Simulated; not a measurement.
# The substitutional impurity Cu_Ca in CaO (Fm-3m) at charge +1, part 2 of 2

Wanted: the geometry of Cu_Ca at charge +1 in CaO (Fm-3m), and the states that it brings. We take a cell of 54 host atoms with 1 Ca taken out and 1 Cu put in.

Plane-wave PAW DFT, r2SCAN; relaxation and single points of a defect supercell at fixed charge in a uniform background.

So far: Starting point; Relaxing the atoms, r2SCAN.

## (2) Relaxing the atoms, r2SCAN (continued)

Level of this step: plane-wave PAW DFT, r2SCAN; relaxation of all atoms of a defect supercell at fixed charge in a uniform background; PAW set soft_1.

Step by step:

| step | energy less that of the first step (eV) | largest force component (eV/Å) |
| --- | --- | --- |
| 1 | 0.0000 | 1.1425 |
| 2 | -0.2856 | 1.3263 |
| 3 | -1.0439 | 0.2998 |
| 4 | -1.1295 | 0.1001 |
| 5 | -1.1473 | 0.0071 |
| 6 | -1.1473 | 0.0071 |

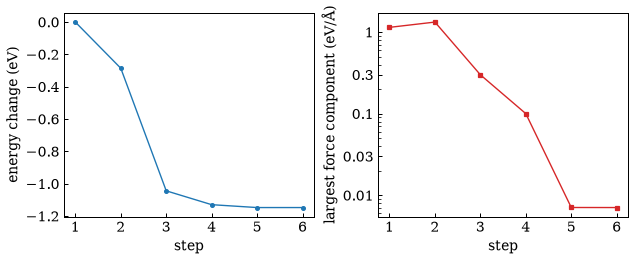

Energy and largest force along the relaxation.

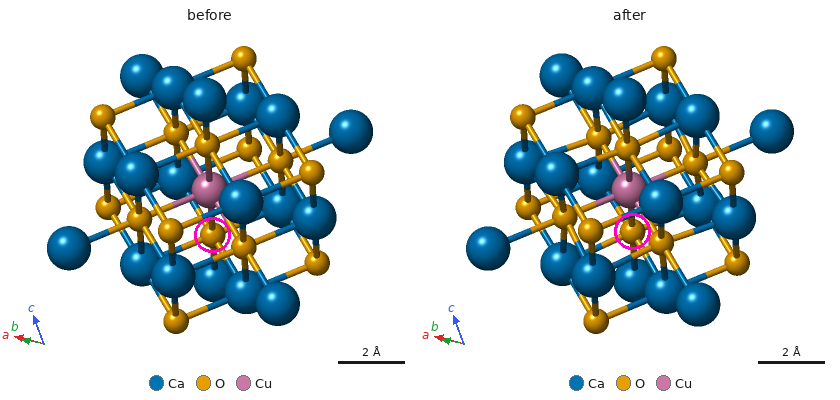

Before and after: the atoms that start within 5 Å of the centre. O44, which moves most, is ringed if it is among them.

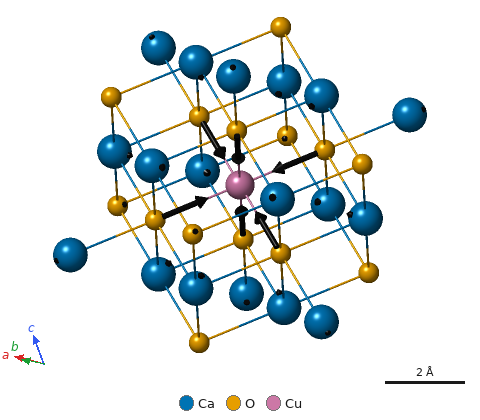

Displacements in the relaxation from the typed sites near the centre, exaggerated, the mean shift taken out; the longest in the cell stands for 0.19 Å.

The atoms that moved most (Å, from the sites as typed, ahead of the random displacement, the mean shift of all atoms taken out):

| atom | dx | dy | dz | length |
| --- | --- | --- | --- | --- |
| O44 | 0.188 | 0.000 | 0.000 | 0.188 |
| O46 | 0.000 | -0.188 | 0.000 | 0.188 |
| O50 | 0.000 | 0.000 | -0.187 | 0.187 |
| O28 | 0.000 | 0.000 | 0.187 | 0.187 |
| O34 | -0.187 | 0.000 | 0.000 | 0.187 |
| O32 | 0.000 | 0.184 | 0.000 | 0.184 |
| Ca37 | 0.000 | 0.016 | -0.016 | 0.023 |
| Ca13 | 0.016 | 0.000 | -0.016 | 0.023 |

The largest force component ends at 0.0071 eV/Å, within the tolerance of 0.02 eV/Å. The energy fell by 1.15 eV, counted from the randomly displaced start.

Neighbours of Cu51 at the end:

| atom | distance (Å) |
| --- | --- |
| O46 | 2.209 |
| O44 | 2.210 |
| O50 | 2.210 |
| O34 | 2.210 |
| O28 | 2.211 |
| O32 | 2.216 |
| Ca47 | 3.368 |
| Ca9 | 3.368 |
| Ca13 | 3.368 |
| Ca53 | 3.368 |
| Ca15 | 3.369 |
| Ca39 | 3.369 |
| Ca35 | 3.369 |
| Ca37 | 3.369 |
| Ca21 | 3.369 |
| Ca45 | 3.369 |

## (3) Single point

The relaxed structure is kept and the sampling changed to a 2×2×2 shifted mesh. This run also reports how far each state near the gap is spread, and the spin density at the nuclei.

The sampling is now a 2×2×2 shifted mesh.

Contents of qp1_M2.point/input.yaml:

```yaml
crystal:
  checkpoint: "../qp1_M2.relax.run"
  host: checkpoint
total_charge: 1
basis:
  ecutwfc: 500
  xc_grid: 2
hamiltonian:
  xc: r2scan
  pseudopotentials: { kind: paw, paw: { folder: soft_1 } }
kpoints:
  mp_grid: { grid: [2, 2, 2], shift: [0.5, 0.5, 0.5] }
magnetization:
  spin_polarized: true
  initial_magnetization: 2
  spin_locking: { lock_magnetization: hard }
scf:
  occupations: { method: fermi_dirac, width: 0.01 }
  max_iter: 100
output:
  forces: true
  eigenvalues: true
  charged_corrections:
    epsilon: 3.85
    static_epsilon: 16.67
    defect_position: [0.666667, 0.666667, 0.333333]
  eigenstates: { localisation: true }
  populations: true
  efg: {}
checkpoint:
  read: "../qp1_M2.relax.run"
  write: "../qp1_M2.point.run"
  compress: false
  write_wavefunctions: false
  write_every: 100000
```

Launch:

```bash
> dft run input.yaml --threads 8 --pin off --max-ram 15073MiB --backend cpu --events-out ev --progress --plain --runs-dir out
```

Numbers of over 12 decimals in the logs are rounded to 6 here.

Log:

```text
[...]
crystal.checkpoint: the structure is that of <dir>, a `relax` run, at its step 6: its result, under r2scan at a charge of 1 e; 54 atoms read, 1 with a starting moment; crystal.structure_sha256 for this input is
[...]
Crystal: 54 atoms, lattice volume = 744.345 Å³
Basis set: ecut = 500 eV, 18883 PW (Γ), exchange–correlation on 150×150×150 points (8 copies of the dense FFT grid, shifted against one another)
Bands: 275, of which v1, the nominal top of the filled ones, is band 220 counted from 1 (219 counted from 0)
Symmetry: 1 space group operations
[...]
k-points: 4 of 8 (time reversal used)
[...]
Stability of the state it starts from, as read at its close in the collinear treatment: not read, because the mixer in use, unlike msr1, does not test its closes by its own steps (another_mixer); its run was given moments
Starting moments: Σ|m| = 2 μB on 1 of 54 sites; this step starts from the density that it was given
[...]
SCF iter   8: F=-69452.116570 eV  HF=-69452.116570 eV  |F-HF|=4.37e-10  |Δ(HF+E_count)|=   2.67e-7  Δρ=2.03e-6 (↑1.73e-6 ↓2.03e-6)  dr2=5.95e-8  dr2_τ=1.19e-9  dr2_m=1.79e-9  M=2.000 μB ∫|m|=2.312 μB  ethr=2.27e-11  ⟨swp⟩=15.6  Hψ=13604  notcnv=0
SCF 1 converged in 8 iterations: F = -69452.116570 eV  dr2 = 5.95e-8
[...]
this state was not tested for a lower state beside it, because the mixer in use, unlike msr1, does not test its closes by its own steps (another_mixer; see scf.mixing.algorithm and scf.lower_state_search)
SCF converged after 8 iterations
Magnetization: 2.0000 μB (221.0000 up, 219.0000 down)
Absolute magnetization: 2.3097 μB (∫|ρ↑−ρ↓|, with the PAW one-centre terms)
[...]
Per-site moments (μB) at R_I (Å): [(0.00242594, 0.982785), (0.00170011, 0.984932), (-4.441935607983232e-5, 0.989923), [... 51 left out ...]
Free energy (F): -69452.116570 eV
[...]
Internal energy: -69452.116570 eV  (E = F + TS)
E sigma→0 (E₀):  -69452.116570 eV
Fermi energy:    7.820934 (↑ 9.596418, ↓ 7.820598) eV
[...]
--- Forces (eV/Å), atoms counted from 1 ---
  atom   1  Ca    -0.00227123    -0.00006562     0.00249362
  atom   2  O      0.00066729     0.00347175    -0.00158683
  [... 18 atoms left out ...]
  atom  21  Ca     0.00377610    -0.00286974    -0.00170196
  [... 6 atoms left out ...]
  atom  28  O     -0.00192889     0.00123719     0.00693585
  [... 3 atoms left out ...]
  atom  32  O     -0.00123694     0.01129055     0.00161723
  [... 1 atom left out ...]
  atom  34  O     -0.00795588    -0.00026893    -0.00124506
  atom  35  Ca     0.00233160     0.00002590    -0.00036510
  [... 3 atoms left out ...]
  atom  39  Ca     0.00034378    -0.00476453     0.00141469
  [... 4 atoms left out ...]
  atom  44  O      0.00539624     0.00056832    -0.00069908
  [... 1 atom left out ...]
  atom  46  O      0.00018458    -0.00618743    -0.00111055
  [... 3 atoms left out ...]
  atom  50  O     -0.00034706     0.00049057    -0.00669715
  atom  51  Cu    -0.00060549    -0.00188134    -0.00055198
  [... 3 atoms left out ...]
  max |Σ_I F_I| component: 4.13e-2 eV/Å
--- PAW observables at the nuclei: V_zz in 10²¹ V/m², potentials from the cell's mean, atoms counted from 1 ---
  [... 40 lines on atoms farther from the defect left out ...]
  atom  21  Ca V_zz =    +1.392871   η = 0.0761   by run symmetry: allowed
            electrostatic potential = -2216.667841 V   contact ρ = 41613.942880 e/Å³   contact ρ_s (e/Å³): all electrons -0.041067, valence -0.042071
  [... 12 lines on atoms farther from the defect left out ...]
  atom  28  O  V_zz =    +9.315613   η = 0.0004   by run symmetry: allowed
[...]
atom  32  O  V_zz =    +9.275540   η = 0.0003   by run symmetry: allowed
[...]
atom  34  O  V_zz =    +9.312805   η = 0.0004   by run symmetry: allowed
[...]
atom  35  Ca V_zz =    +1.402846   η = 0.0769   by run symmetry: allowed
[...]
atom  39  Ca V_zz =    +1.395785   η = 0.0877   by run symmetry: allowed
[...]
atom  44  O  V_zz =    +9.317317   η = 0.0007   by run symmetry: allowed
[...]
atom  46  O  V_zz =    +9.345407   η = 0.0004   by run symmetry: allowed
[...]
atom  50  O  V_zz =    +9.316015   η = 0.0007   by run symmetry: allowed
[...]
atom  51  Cu V_zz =    +0.033724   η = 0.2960   by run symmetry: allowed
[...]
--- Charged-cell corrections in eV (Makov–Payne, q = +1.000 e, ε = 3.850 of the electrons, 16.670 with the ions) ---
[...]
E_corr1          = +0.595995  (monopole, q²α_M/2εL)
  F Makov-Payne    = n/a  (the rows are of the electrons' constant alone; dft place-levels tells what screens the charge)
[...]
--- Band table (eV; the first three rows and the last of 8) ---
[...]
[... further k-points left out ...]
--- Löwdin populations: 54 sites ---
  site symbol       q [e]    m [muB]
     0     Ca      8.3319     0.0013
     1      O      7.3622     0.0018
  [... 18 atoms left out ...]
    20     Ca      8.3346    -0.0015
  [... 6 atoms left out ...]
    27      O      7.2272     0.2098
  [... 3 atoms left out ...]
    31      O      7.2278     0.2092
  [... 1 atom left out ...]
    33      O      7.2272     0.2098
    34     Ca      8.3346    -0.0015
  [... 3 atoms left out ...]
    38     Ca      8.3346    -0.0015
  [... 4 atoms left out ...]
    43      O      7.2272     0.2098
  [... 1 atom left out ...]
    45      O      7.2265     0.2111
  [... 3 atoms left out ...]
    49      O      7.2272     0.2098
    50     Cu     17.6975     0.7433
  [... 3 atoms left out ...]
  spilling = 0.017322 (of n_electrons = 440.000000)
```

It took 2.1 min on 8 threads of Arm Neoverse V2, shared host; peak memory 8.9 GiB.

In the SCF lines HF is the Harris–Foulkes energy and dr2 the Hartree energy of the density residual, in eV; the loop may stop once dr2 is under the threshold and the program's other checks hold. Hψ counts applications of the Hamiltonian.

Under r2SCAN at a 2×2×2 shifted mesh the largest force component on this structure is 0.01 eV/Å.

States next to the filling edge at the first k-point, on the run's own zero (eigenstates.tsv). The participation number counts the atoms that a state is spread over, of 54; bands count from 0.

```
spin  band  energy (eV)  occupation  participation  largest share on  share
down   213        7.050        1.00           20.4               O20   0.07
down   214        7.064        1.00           22.5               O30   0.07
down   215        7.064        1.00           22.5               O20   0.08
down   216        7.179        1.00           26.6               O26   0.05
down   217        7.325        1.00           26.9               O26   0.05
down   218        7.325        1.00           26.9               O26   0.05
down   219        8.333        0.00            4.0              Cu51   0.44
down   220        8.338        0.00            4.0              Cu51   0.44
down   221       12.128        0.00           43.5               Ca7   0.04
down   222       12.128        0.00           43.5              Ca11   0.04
down   223       12.183        0.00           43.3               Ca7   0.04
  up   215        7.037        1.00           19.5               O20   0.07
  up   216        7.044        1.00           20.7               O52   0.08
  up   217        7.045        1.00           20.7               O52   0.08
  up   218        7.159        1.00           23.7               O40   0.06
  up   219        7.298        1.00           24.2               O26   0.06
  up   220        7.298        1.00           24.2               O26   0.06
  up   221       12.124        0.00           43.4               Ca7   0.04
  up   222       12.124        0.00           43.4              Ca11   0.04
  up   223       12.178        0.00           43.2               Ca7   0.04
  up   224       12.576        0.00           43.5               Ca7   0.03
  up   225       12.608        0.00           41.6               Ca7   0.04
```

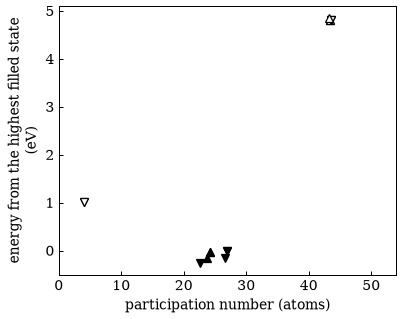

States next to the filling edge at the first k-point: energy against spread. Filled marks are occupied, open marks empty; triangles up and down are the spins.

Under r2SCAN at the first k-point of a 2×2×2 shifted mesh, the highest filled state is spin down, spread over 27 of 54 atoms, and the lowest empty one, 1.01 eV above it, is spin down, spread over 4 of 54 atoms.

Valence electrons by atom (Löwdin), nearest atoms first, with the excess over far atoms of the same element, which can also hold differences between inequivalent host sites (the log counts sites from 0):

```csv
atom,distance from the centre (Å),electrons,excess
Cu51,0.00,17.697,-
O34,2.21,7.227,-0.134
O50,2.21,7.227,-0.134
O28,2.21,7.227,-0.134
O46,2.21,7.227,-0.135
O32,2.21,7.228,-0.134
O44,2.21,7.227,-0.134
Ca21,3.37,8.335,0.000
```

The largest moments in the atoms' spheres: Cu51 0.89, O46 0.18, O28 0.18, O34 0.18, O50 0.18, O44 0.18 μB.

Isotropic hyperfine couplings from the contact spin densities (Fermi contact term with core polarisation, no dipolar part), the largest:

| atom | isotope | distance from the centre (Å) | contact spin density (e/Å³) | A (MHz) |
| --- | --- | --- | --- | --- |
| Cu51 | 63Cu | 0.00 | -2.69 | -236.6 |
| O46 | 17O | 2.21 | 0.437 | -19.6 |
| O44 | 17O | 2.21 | 0.435 | -19.5 |
| O50 | 17O | 2.21 | 0.435 | -19.5 |
| O28 | 17O | 2.21 | 0.435 | -19.5 |
| O34 | 17O | 2.21 | 0.435 | -19.5 |
| O32 | 17O | 2.21 | 0.433 | -19.5 |
| O6 | 17O | 7.19 | 0.0243 | -1.1 |
| Ca19 | 43Ca | 4.81 | 0.0474 | -1.1 |
| Ca23 | 43Ca | 4.81 | 0.0471 | -1.1 |

From the caveats of place-levels on the r2SCAN run of this state at a 2×2×2 shifted mesh, each cut to its opening words:

- charge +1 (2 μB): its alignment with the host at atomic sites is doubtful: the cell is too small to show whether the defect's potential has decayed: take a larger one
- charge +1 (2 μB): flagged: stability check not made

## (4) Results

```yaml
charge: +1
total_moment: 2.00 μB, locked in the input
energy_gained_in_the_first_finished_relaxation_of_this_state_as_set_up: 1.15 eV, from the randomly displaced start
largest_displacement_from_the_ideal_sites: 0.19 Å
neighbours_of_cu51: O 2.21, O 2.21, O 2.21, O 2.21, O 2.21, O 2.22 Å
correction_by_place_levels_image_charge_and_alignment_r2scan: 0.09 eV
move_of_cu51_off_its_site: 0.00 Å
highest_filled_state_at_the_first_k_point: spin down, spread over 27 of 54 atoms
lowest_empty_state_at_the_first_k_point: 1.01 eV above it, spin down, spread over 4 of 54 atoms
largest_moment_in_an_atom_s_sphere: 0.89 μB on Cu51
largest_contact_hyperfine_coupling: -237 MHz (63Cu, Cu51)
```

What this shows: At charge +1 the cell relaxes by 1.15 eV from its start (a figure that depends in part on that start) in its first finished relaxation; after the last one (r2SCAN) atoms stand up to 0.19 Å from the ideal sites; at the first k-point the highest filled state is spread over 27 of 54 atoms and the lowest empty one lies 1.01 eV above it. place-levels (r2SCAN) holds charge +1 at 2 μB (lowest) and 0 μB (0.30 eV over the lowest), and puts (+1/0) at 0.54 eV above the valence top, with a gap of 4.20 eV. The energy fell by 1.147 eV from the randomly displaced start; against the sites as typed, O44 ends farthest off, by 0.19 Å, once the mean shift is taken out. Against a neutral run at the same places, place-levels reads the difference in charge as narrow (1.39 Å where it is widest against the cell, wide from 1.44 Å); the carrier so read can be that of either run. Keep in mind: r2SCAN makes the gap too small and tends to spread out bound carriers.

[Logs are printed without paths, hosts, clocks, repeated set-up lines and the standing remarks that a program may print on its own settings, such as how far it seeks lower states.]

[Hosts, paths, dates, database ids (printed as entryN), source tags and the programs' standing remarks are cut or masked in the printed files.]

[A defect's name tells the site on which it was built; relaxed atoms can leave that site.]

[For some hosts the program warned that the k-mesh of the response run may be too coarse for force constants and the static dielectric constant; such warnings are not shown here.]
